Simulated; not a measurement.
## Single-point calculation, with input and output: LiNbO$_{3}$

LiNbO$_{3}$ (R-3c, 10 atoms in the cell), computed with DFT LDA, scalar-relativistic, plane waves, PAW, PAW set soft_1, no spin polarisation.

The structure derives from an entry of the Crystallography Open Database. Figures and captions count atoms from 1; the log counts them from 0 in places.

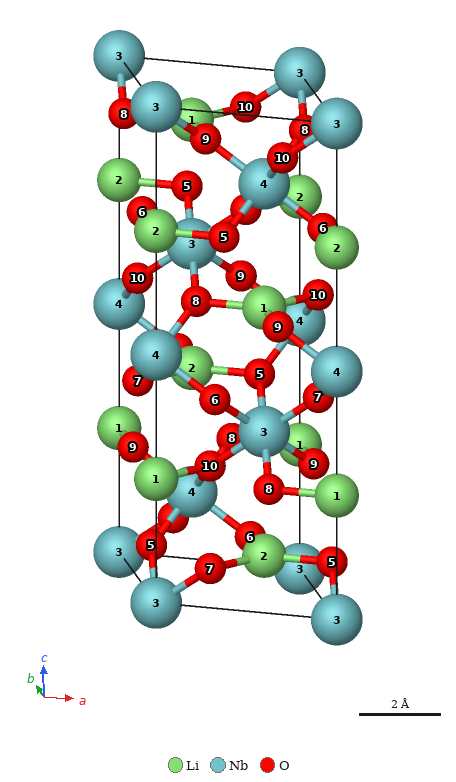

Fig. 1: The input geometry (ball-and-stick view of the cell 3 times as large as that of the calculation, set on its symmetry axes, seen slightly off an axis; atoms are numbered from 1 in the order of the input).

## Input file
```yaml
crystal:
  lattice:
    - [2.3829, 1.3757679565, 4.2928333333]
    - [-2.3829, 1.3757679565, 4.2928333333]
    - [0.0, -2.7515359129, 4.2928333333]
  atoms:
    - { symbol: Li, position: [0.25, 0.25, 0.25] }
    - { symbol: Li, position: [0.75, 0.75, 0.75] }
    - { symbol: Nb, position: [0.0, 0.0, 0.0] }
    - { symbol: Nb, position: [0.5, 0.5, 0.5] }
    - { symbol: O, position: [0.1254179676, 0.3745820324, 0.75] }
    - { symbol: O, position: [0.75, 0.1254179676, 0.3745820324] }
    - { symbol: O, position: [0.3745820324, 0.75, 0.1254179676] }
    - { symbol: O, position: [0.8745820324, 0.6254179676, 0.25] }
    - { symbol: O, position: [0.25, 0.8745820324, 0.6254179676] }
    - { symbol: O, position: [0.6254179676, 0.25, 0.8745820324] }
basis:
  ecutwfc: 520.0
kpoints:
  mp_grid: { grid: [6, 6, 6] }
hamiltonian:
  xc: lda
  pseudopotentials: { kind: paw, paw: { folder: soft_1 } }
scf:
  occupations: { method: gaussian, width: 0.05 }
output:
  forces: true
  stress: true
  eigenvalues: true
  write_density: true
  write_potential: true
  elf: true
  volumetric_format: npy
```

Hardware: 2 threads of Arm Neoverse N1, 98 GiB of memory available, shared host.

Command:
```bash
dft run input.yaml --threads 2 --pin off --max-ram 4096MiB --backend cpu --events-out ev --progress --plain --runs-dir out
```

## The program's output
```
Warning: [file] the record states the generating functional pbe (its physics header spells it `PBE`), which answers neither for hamiltonian.xc's functional nor for the lda family's — results may be inconsistent (PPs are generated against a specific XC)
Warning: [file] the record states the generating functional pbe (its physics header spells it `PBE`), which answers neither for hamiltonian.xc's functional nor for the lda family's — results may be inconsistent (PPs are generated against a specific XC)
Warning: [file] the record states the generating functional pbe (its physics header spells it `PBE`), which answers neither for hamiltonian.xc's functional nor for the lda family's — results may be inconsistent (PPs are generated against a specific XC)
Engine: dft, aarch64-unknown-linux-gnu
Pseudopotentials: kind: paw
Pseudopotential: Li, paw, valence charge 3, recommended cutoff 420 eV (normal), [file]
Pseudopotential: Nb, paw, valence charge 13, recommended cutoff 420 eV (normal), [file]
Pseudopotential: O, paw, valence charge 6, recommended cutoff 420 eV (normal), [file]
Functional definition: SPW92
  exchange = slater_x
  correlation = pw_c
Crystal: 10 atoms, lattice volume = 84.440 Å³
Basis set: ecut = 520 eV, 2271 PW (Γ)
Bands: 44, of which v1, the nominal top of the filled ones, is band 34 counted from 1 (33 counted from 0)
Symmetry: 12 space group operations
Space group: R-3c (ITA 167), of the structure as read, at distance tolerance 4.4e-5 Å
k-points: 32 of 216
Non-local potential: Li, projectors of the file, l = 0: 3, l = 1: 2, l = 2: 1
Non-local potential: Nb, projectors of the file, l = 0: 3, l = 1: 2, l = 2: 2, l = 3: 1
Non-local potential: O, projectors of the file, l = 0: 2, l = 1: 2, l = 2: 1
PAW form: soft (Blöchl's): semilocal exchange-correlation on the pseudo side does not see the compensation charge
PAW frozen core: Nb, regenerated for the run's functional, and the local potential with it (the file was generated under x = pbe(κ = 0.804, μ = 0.2195149727645171), c = pbe(β = 0.06672455060314922))
PAW frozen core: O, regenerated for the run's functional, and the local potential with it (the file was generated under x = pbe(κ = 0.804, μ = 0.2195149727645171), c = pbe(β = 0.06672455060314922))
PAW one-centre angular grid: Li, 110 points (default); XC on 64 Gauss nodes
PAW one-centre angular grid: Nb, 590 points (default); XC on 64 Gauss nodes
PAW one-centre angular grid: O, 110 points (default); XC on 64 Gauss nodes
Initial density: superposition of atomic densities (chi_scale 0.1, normalization cell, long waves kept (reshape's long-wave potential 0.00 eV rms))
Initial wavefunctions: pseudopotential atomic-orbital guess
Functional: x = slater, c = lda
SCF iter   1: F=—  HF=-12630.543097 eV  |F-HF|=—  |Δ(HF+E_count)|=         —  Δρ=1.26e-1  dr2=1.07e1  ethr=3.10e-3  ⟨swp⟩=6.1  Hψ=5734  notcnv=0  defer=10
preconditioner: auto → Resta (q_TF=auto, 2.632 Å⁻¹)  ε∞=3.7  [insulator: Δε(μ)=4.933 eV  Ē_g=19.001 eV  σ=0.050 eV  W_gap=1.00  n_scr=20 (ndim 8)  ℏωp=31.3 eV  f_vac=0.000  D(μ)=0.00/eV (n_scr^D=0)  ε∞_Penn≈3.7]
SCF iter   2: F=—  HF=-12628.072758 eV  |F-HF|=—  |Δ(HF+E_count)|=    2.47e0  Δρ=4.90e-2  dr2=7.77e-1  ethr=3.10e-3  ⟨swp⟩=3.0  Hψ=2741  notcnv=0  defer=127
SCF iter   3: F=—  HF=-12627.925019 eV  |F-HF|=—  |Δ(HF+E_count)|=   1.48e-1  Δρ=2.34e-2  dr2=2.24e-1  ethr=1.14e-3  ⟨swp⟩=2.7  Hψ=2165  notcnv=0  defer=127
SCF iter   4: F=—  HF=-12627.878662 eV  |F-HF|=—  |Δ(HF+E_count)|=   4.64e-2  Δρ=2.10e-3  dr2=2.30e-3  ethr=3.29e-4  ⟨swp⟩=3.0  Hψ=2492  notcnv=0  defer=127
SCF iter   5: F=—  HF=-12627.878928 eV  |F-HF|=—  |Δ(HF+E_count)|=   2.66e-4  Δρ=4.01e-4  dr2=1.41e-4  ethr=3.39e-6  ⟨swp⟩=2.1  Hψ=1881  notcnv=0  defer=127
SCF iter   6: F=—  HF=-12627.878919 eV  |F-HF|=—  |Δ(HF+E_count)|=   8.81e-6  Δρ=6.29e-5  dr2=1.65e-6  ethr=2.07e-7  ⟨swp⟩=2.4  Hψ=2146  notcnv=0  defer=127
SCF iter   7: F=—  HF=-12627.878921 eV  |F-HF|=—  |Δ(HF+E_count)|=   1.68e-6  Δρ=1.55e-5  dr2=1.86e-7  ethr=1.47e-10  ⟨swp⟩=16.1  Hψ=10771  notcnv=0
SCF iter   8: F=-12627.878921 eV  HF=-12627.878921 eV  |F-HF|=1.66e-10  |Δ(HF+E_count)|=   3.07e-8  Δρ=1.41e-6  dr2=1.34e-9  ethr=1.47e-10  ⟨swp⟩=8.0  Hψ=7613  notcnv=0
SCF 1 converged in 8 iterations: F = -12627.878921 eV  dr2 = 1.34e-9
  greatest PAW one-centre occupation: 1.001 electrons in one spin orbital (limit 2), on the Li atom at site 1 (counted from 0), in its partial waves of l = 0
SCF converged after 8 iterations
Free energy (F): -12627.878921 eV
Harris-Foulkes:  -12627.878921 eV  (|F-HF|=1.66e-10)
Internal energy: -12627.878921 eV  (E = F + TS)
E sigma→0 (E₀):  -12627.878921 eV
Fermi energy:    11.993378 eV
--- Per-component energies (eV) ---
  E_band       = -319.975817
  E_kinetic    = 1849.651947
  E_local      = -3727.039165  (includes V_loc(G=0)·N_el)
  E_nonlocal   = 481.628675
  E_hartree    = 1307.366448
  E_xc         = -786.660767
  E_vxc        = -989.097640  (∫ρ·V_xc dr)
  E_paw        = -6907.332549  (= ΣΔE_a)
  E_vpaw       = -549.854788  (= ΣTr[D̂ρ^β])
  E_aug_tail   = 0.001507  (compensation charges beyond the density's cutoff)
  E_ewald      = -4846.927932
  E_core_change = 1.432916  (= ΣΔE_core)
  E_smearing   = -0.000000  (= −TS)
  E_closure    = -0.000000  (closes the sum)
  Σ components = -12627.878921   (vs F -12627.878921, Δ=0.00e0)
--- Forces (eV/Å), atoms counted from 1 ---
  atom   1  Li     0.00000000    -0.00000000    -0.00000000
  atom   2  Li    -0.00000000     0.00000000     0.00000000
  atom   3  Nb     0.00000000    -0.00000000     0.00000000
  atom   4  Nb     0.00000000     0.00000000     0.00000000
  atom   5  O     -2.23600992    -0.00000000    -0.00000000
  atom   6  O      1.11800496    -1.93644139     0.00000000
  atom   7  O      1.11800496     1.93644139    -0.00000000
  atom   8  O      2.23600992     0.00000000     0.00000000
  atom   9  O     -1.11800496     1.93644139    -0.00000000
  atom  10  O     -1.11800496    -1.93644139     0.00000000
  max |Σ_I F_I| component: 4.44e-16 eV/Å
--- Stress (GPa, compression-positive) ---
       72.856932      -0.000000      -0.000000
       -0.000000      72.856932      -0.000000
       -0.000000      -0.000000      64.778539
  P = ⅓ Tr σ = 70.1641 GPa (701.641 kbar)
--- Band table (eV; the first three rows and the last of 32) ---
  k-point 0: bands = ["-42.8418", "-42.7919", "-30.9823", "-30.9745", "-19.7938", "-19.7550", "-19.7550", "-19.3324", "-19.3324", "-19.2841", "-7.2329", "-6.7989", "-6.7989", "-4.1927", "-4.1754", "-4.1754", "4.1651", "4.1651", "4.1859", "4.6512", "4.6512", "6.9208", "7.9218", "7.9218", "8.6630", "8.7191", "9.3468", "9.7903", "9.7903", "9.8871", "9.8871", "10.2098", "10.2098", "10.4142", "13.6174", "13.6174", "13.9819", "16.6961", "16.6961", "17.9010", "19.0438", "21.0009", "21.0009", "21.9288"]
  k-point 1: bands = ["-42.8383", "-42.7952", "-30.9820", "-30.9750", "-19.7628", "-19.7323", "-19.7295", "-19.3659", "-19.3641", "-19.3214", "-7.0532", "-6.6545", "-6.6545", "-4.4120", "-4.4056", "-4.4000", "4.3996", "4.4661", "4.5018", "4.8363", "4.8903", "6.8287", "7.6259", "7.9238", "8.3524", "8.5840", "9.0720", "9.4691", "9.5583", "9.7801", "9.8337", "10.0482", "10.1600", "10.2829", "13.9627", "14.0778", "14.3613", "16.7607", "16.7711", "17.5439", "19.4035", "20.7745", "20.8896", "21.9417"]
  k-point 2: bands = ["-42.8291", "-42.8042", "-30.9809", "-30.9766", "-19.6762", "-19.6654", "-19.6583", "-19.4538", "-19.4479", "-19.4208", "-6.5517", "-6.2566", "-6.2467", "-5.0051", "-4.9589", "-4.9460", "5.0013", "5.1020", "5.1392", "5.6040", "5.6616", "6.7036", "6.9333", "7.3321", "7.4734", "8.1854", "8.2783", "8.6660", "9.4503", "9.6677", "9.7331", "10.0056", "10.1398", "10.1452", "14.8014", "14.8865", "15.2124", "16.4786", "16.5785", "16.8442", "20.2708", "20.8093", "21.0388", "21.8552"]
  k-point 31: bands = ["-42.8168", "-42.8168", "-30.9787", "-30.9787", "-19.5568", "-19.5568", "-19.5534", "-19.5534", "-19.5534", "-19.5534", "-5.8455", "-5.8455", "-5.6348", "-5.6348", "-5.6348", "-5.6348", "5.7600", "5.7600", "5.7600", "5.7600", "5.9815", "5.9815", "6.9651", "6.9651", "6.9651", "6.9651", "8.1318", "8.1318", "9.8026", "9.8026", "9.9133", "9.9133", "9.9133", "9.9133", "15.8137", "15.8137", "16.2718", "16.2718", "16.2718", "16.2718", "20.6487", "20.6487", "22.0408", "22.0408"]
```

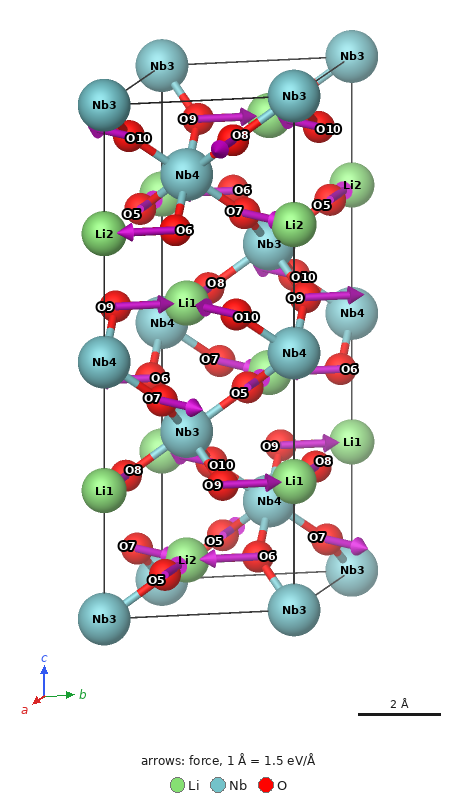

Fig. 2: Forces on the atoms as pink arrows (ball-and-stick view of the cell 3 times as large as that of the calculation, set on its symmetry axes, seen slightly off an axis; atoms are numbered from 1 in the order of the input). The largest act on all 6 O atoms (2.24 eV/Å). The geometry is not a stationary point of this energy.

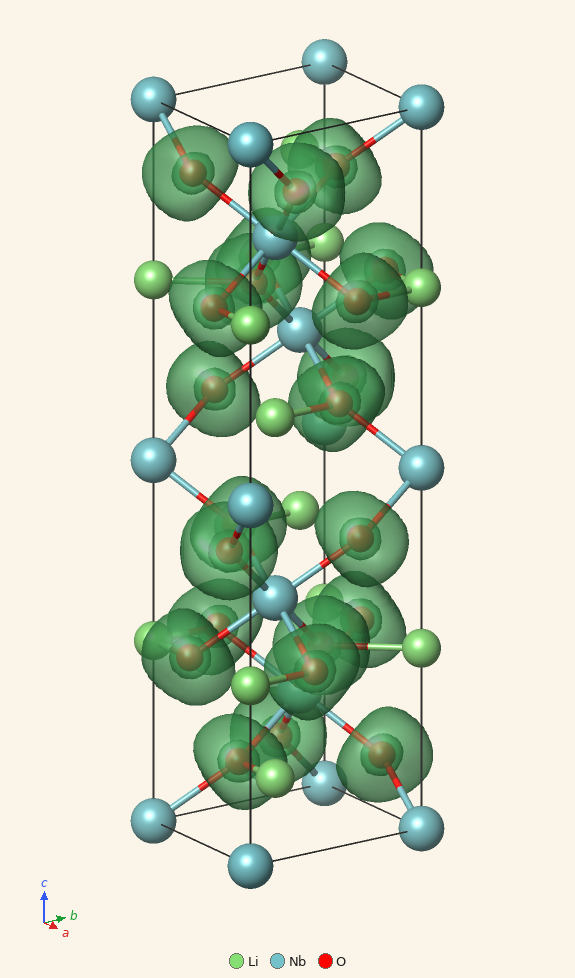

Fig. 3: Isosurface of the electron localisation function at 0.7 (green), seen slightly off an axis. Core shells and regions of very low density are left out. Sticks mark near contacts. The outline is the cell set on symmetry axes. Values along the shortest contacts: Li–O (1.79 Å): the ELF is about 0.60 at the midpoint. Nb–O (1.84 Å): the ELF peaks at about 0.80 in the valence shell of O, 0.5 Å from its nucleus, and drops to about 0.25 between the two atoms. The fields are those of the smooth PAW valence density.

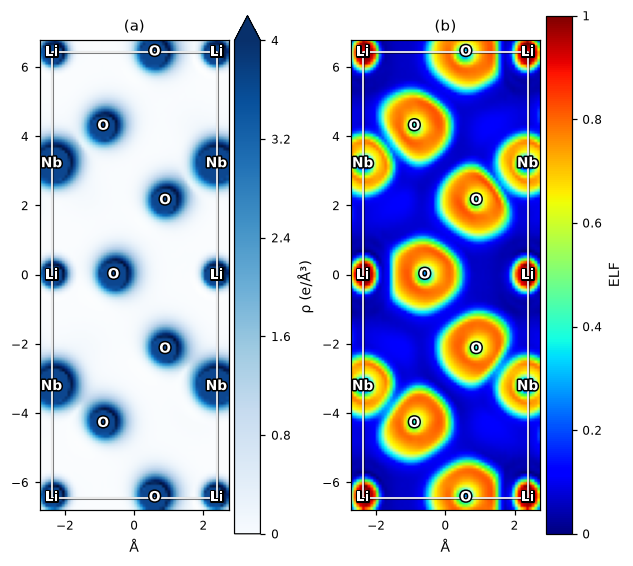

Fig. 4: (a) valence charge density (pseudo); (b) electron localisation function on the (010) plane of the conventional cell. The section cuts through Li, Nb and O sites. Li–O (1.79 Å): the density is about 0.53 e/Å³ at the midpoint; the ELF is about 0.60 at the midpoint. Nb–O (1.84 Å): ρ at the midpoint is about 1.3 e/Å³; the ELF peaks at about 0.80 in the valence shell of O, 0.5 Å from its nucleus, and drops to about 0.25 between the two atoms. Away from the nuclei the density in this plane falls to 0.04 e/Å³ at its lowest. The strong features right at Li and Nb lie inside the PAW spheres (semicore, d or f shells) and say nothing about bonding.

## Key numbers

- outcome: converged
- space group (tolerance 0.01 Å): R-3c (167)
- electrons treated: 68
- free energy: −12627.8789 eV
- Fermi energy: 11.993 eV
- gap on the k-point mesh: 3.16 eV
- pressure: 70.16 GPa
- largest force (length of the vector): 2.236 eV/Å
- wall time: 15 s (CPU time 28 s)
- peak memory: 0.44 GiB

## Remarks

The program warns: the PAW datasets were made with another functional. The cell is under a pressure of 70 GPa at this level, so it is not at its equilibrium volume.
